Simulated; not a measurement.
Run report: AgI, single-point calculation

AgI (2 atoms in the cell), computed with DFT, PBE, plane waves, PAW, no spin polarisation.

The structure derives from an entry of the Crystallography Open Database. The geometry comes from this level: r2SCAN. It belongs to a series of runs on one base structure; here: scf.occupations = methfessel_paxton 0.2. Figures and captions count atoms from 1; the log counts them from 0 in places.

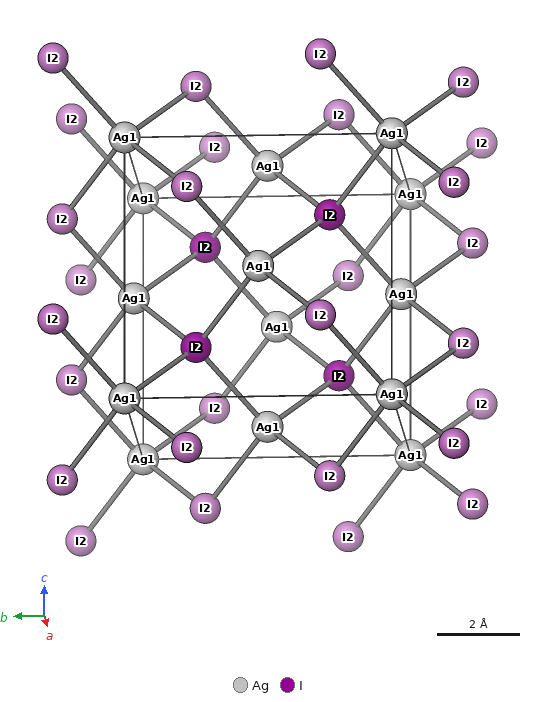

**Figure 1.** The structure as given in the input (ball-and-stick view of the cell 4 times as large as that of the calculation, set on its symmetry axes, seen at an oblique angle; neighbours outside the cell are drawn fainter; atoms are numbered from 1 in the order of the input). An atom can appear more than once, as a periodic image.

**The input**
```yaml
crystal:
  lattice:
    - [0.0, 3.2886328091, 3.2886328091]
    - [3.2886328091, 0.0, 3.2886328091]
    - [3.2886328091, 3.2886328091, 0.0]
  atoms:
    - { symbol: Ag, position: [0.0, 0.0, 0.0] }
    - { symbol: I, position: [0.25, 0.25, 0.25] }
kpoints:
  mp_grid: { grid: [4, 4, 4] }
hamiltonian:
  xc: pbe
scf:
  occupations: { method: methfessel_paxton, width: 0.2 }
  n_extra_bands: 4
output:
  forces: true
  stress: true
  eigenvalues: true
```

Run on 4 threads of Arm Neoverse V1, 112 GiB of memory available, shared host.

Command:
```bash
dft run input.yaml --threads 4 --pin off --max-ram 3686MiB --backend cpu --events-out ev --progress --plain --runs-dir out
```

**What the program printed**
```
scf.n_extra_bands = 4 over 18 filled bands (N_el = 36.0): the run solves 22 bands
Engine: dft, aarch64-unknown-linux-gnu
Pseudopotentials: kind: paw
Pseudopotential: Ag, paw, valence charge 19, recommended cutoff 420 eV (normal), Ag.paw
Pseudopotential: I, paw, valence charge 17, recommended cutoff 420 eV (normal), I.paw
Functional definition: PBE
  parameter kappa = 0.804
  parameter beta = 0.06672455060314922
  exchange = pbe_x(kappa = kappa, mu = beta*pi^2/3)
  correlation = pbe_c(beta = beta)
Crystal: 2 atoms, lattice volume = 71.134 Å³
Basis set: ecut = 420 eV, 1411 PW (Γ), exchange–correlation on 64×64×64 points (8 copies of the dense FFT grid, shifted against one another)
Bands: 22, of which v1, the nominal top of the filled ones, is band 18 counted from 1 (17 counted from 0)
Symmetry: 24 space group operations
Space group: F-43m (ITA 216), of the structure as read, at distance tolerance 4.1e-5 Å
k-points: 8 of 64 (time reversal used)
Non-local potential: Ag, projectors of the file, l = 0: 3, l = 1: 2, l = 2: 2, l = 3: 1
Non-local potential: I, projectors of the file, l = 0: 2, l = 1: 2, l = 2: 2, l = 3: 2
PAW form: soft (Blöchl's): semilocal exchange-correlation on the pseudo side does not see the compensation charge
PAW one-centre angular grid: Ag, 590 points (default); XC on 64 Gauss nodes
PAW one-centre angular grid: I, 590 points (default); XC on 64 Gauss nodes
Initial density: superposition of atomic densities (neutral atoms: chi_scale 0, normalization atom), corrected by the library's trained network
Initial wavefunctions: pseudopotential atomic-orbital guess
Functional: x = pbe(κ = 0.804, μ = 0.2195149727645171), c = pbe(β = 0.06672455060314922)
SCF iter   1: F=—  HF=-15103.987032 eV  |F-HF|=—  |Δ(HF+E_count)|=         —  Δρ=7.37e-4  dr2=5.74e-4  ethr=1.77e-3  ⟨swp⟩=5.9  Hψ=825  notcnv=0
preconditioner: auto → none  [insulator: Δε(μ)=1.336 eV  Ē_g=9.467 eV  σ=0.200 eV  W_gap=1.00  n_scr=14 (ndim 8)  ℏωp=18.7 eV  f_vac=0.234  D(μ)=-0.00/eV (n_scr^D=0)  ε∞_Penn≈4.9]
SCF iter   2: F=—  HF=-15103.987238 eV  |F-HF|=—  |Δ(HF+E_count)|=   2.07e-4  S|Δr|=    0.00e0  Δρ=5.85e-4  dr2=2.13e-4  ethr=1.60e-6  ⟨swp⟩=3.2  Hψ=403  notcnv=0
SCF iter   3: F=—  HF=-15103.987250 eV  |F-HF|=—  |Δ(HF+E_count)|=   1.19e-5  S|Δr|=    0.00e0  Δρ=1.80e-4  dr2=1.85e-5  ethr=5.91e-7  ⟨swp⟩=2.0  Hψ=303  notcnv=0
SCF iter   4: F=—  HF=-15103.987297 eV  |F-HF|=—  |Δ(HF+E_count)|=   4.65e-5  S|Δr|=    0.00e0  Δρ=8.21e-5  dr2=3.40e-6  ethr=5.13e-8  ⟨swp⟩=2.0  Hψ=243  notcnv=0
SCF iter   5: F=—  HF=-15103.987309 eV  |F-HF|=—  |Δ(HF+E_count)|=   1.24e-5  S|Δr|=    0.00e0  Δρ=1.63e-5  dr2=1.52e-7  ethr=9.44e-9  ⟨swp⟩=2.0  Hψ=248  notcnv=0
SCF iter   6: F=-15103.987310 eV  HF=-15103.987310 eV  |F-HF|=7.95e-9  |Δ(HF+E_count)|=   7.20e-7  S|Δr|=    0.00e0  Δρ=1.55e-6  dr2=1.64e-9  ethr=2.78e-10  ⟨swp⟩=6.8  Hψ=802  notcnv=0
SCF 1 converged in 6 iterations: F = -15103.987310 eV  dr2 = 1.64e-9
  greatest PAW one-centre occupation: 1.000 electrons in one spin orbital (limit 2), on the Ag atom at site 0 (counted from 0), in its partial waves of l = 0
SCF converged after 6 iterations
Stability not checked: this state was not tested for a lower state beside it, because cold or Methfessel-Paxton smearing, or corrected tetrahedra, fill the levels in a way that the test cannot read (fill_not_monotonic; see scf.lower_state_search)
Free energy (F): -15103.987310 eV
Harris-Foulkes:  -15103.987310 eV  (|F-HF|=7.95e-9)
Internal energy: -15103.987311 eV  (E = F + TS)
E sigma→0 (E₀):  -15103.987310 eV
Entropy (-TS):   0.000001 eV (0.000 meV/atom)
Fermi energy:    6.949860 eV
Step filling:    the computed levels leave a gap of 1.3373 eV = 6.7 smearing widths at the electron count; against every level under it full and every level over it empty, smearing changes F+E_penalty+E_count by +3.91e-5 meV and its σ→0 estimate by -1.87e-4 meV
--- Per-component energies (eV) ---
  E_band       = -793.826344
  E_kinetic    = 716.631976
  E_local      = -5593.097767  (includes V_loc(G=0)·N_el)
  E_nonlocal   = -7.905178
  E_hartree    = 2642.222038
  E_xc         = -311.292413
  E_vxc        = -361.242801  (∫ρ·V_xc dr)
  E_paw        = -8721.219521  (= ΣΔE_a)
  E_vpaw       = -832.657512  (= ΣTr[D̂ρ^β])
  E_aug_tail   = 0.000277  (compensation charges beyond the density's cutoff)
  E_ewald      = -3829.326723
  E_smearing   = 0.000001  (= −TS)
  E_closure    = 0.000000  (closes the sum)
  Σ components = -15103.987310   (vs F -15103.987310, Δ=0.00e0)
--- Forces (eV/Å), atoms counted from 1 ---
  atom   1  Ag     0.00000000    -0.00000000     0.00000000
  atom   2  I     -0.00000000     0.00000000     0.00000000
  max |Σ_I F_I| component: 6.94e-18 eV/Å
--- Stress (GPa, compression-positive) ---
        0.764331      -0.000000      -0.000000
        0.000000       0.764331       0.000000
       -0.000000       0.000000       0.764331
  P = ⅓ Tr σ = 0.7643 GPa (7.643 kbar)
--- Band table (eV; the first three rows and the last of 8) ---
  k-point 0: bands = ["-84.1443", "-47.6620", "-47.6620", "-47.6620", "-38.4129", "-38.4129", "-38.4129", "-38.4102", "-38.4102", "-6.3342", "2.2644", "2.2644", "2.2644", "3.3489", "3.3489", "6.2639", "6.2639", "6.2639", "7.6011", "12.0911", "12.0911", "12.0911"]
  k-point 1: bands = ["-84.1443", "-47.6620", "-47.6620", "-47.6620", "-38.4130", "-38.4129", "-38.4129", "-38.4102", "-38.4102", "-6.2067", "2.2300", "2.3501", "2.3501", "3.3466", "3.3466", "4.6427", "5.9242", "5.9242", "8.8521", "11.9880", "12.5272", "12.5272"]
  k-point 2: bands = ["-84.1443", "-47.6621", "-47.6620", "-47.6620", "-38.4131", "-38.4129", "-38.4129", "-38.4102", "-38.4102", "-6.0722", "2.3660", "2.4279", "2.4279", "3.3769", "3.3769", "3.4809", "5.5941", "5.5941", "9.0385", "12.5584", "12.5584", "13.4083"]
  k-point 7: bands = ["-84.1443", "-47.6621", "-47.6620", "-47.6620", "-38.4131", "-38.4130", "-38.4129", "-38.4101", "-38.4101", "-5.9854", "2.3383", "2.5369", "2.7366", "3.2910", "3.5628", "3.6318", "4.2796", "4.7346", "10.9314", "11.5390", "12.6662", "13.4000"]
```

**Results in brief**

| quantity | value |
| --- | --- |
| outcome | converged |
| space group (tolerance 0.01 Å) | F-43m (216) |
| electrons treated | 36 |
| free energy | −15103.9873 eV |
| Fermi energy | 6.950 eV |
| band gap | 1.34 eV |
| pressure | 0.76 GPa |
| largest force (length of the vector) | under 0.001 eV/Å |
| wall time | 0.63 s (CPU time 1.8 s) |
| peak memory | 0.34 GiB |

**Remarks**

Settings chosen away from the usual ones: scf.occupations = methfessel_paxton 0.2.
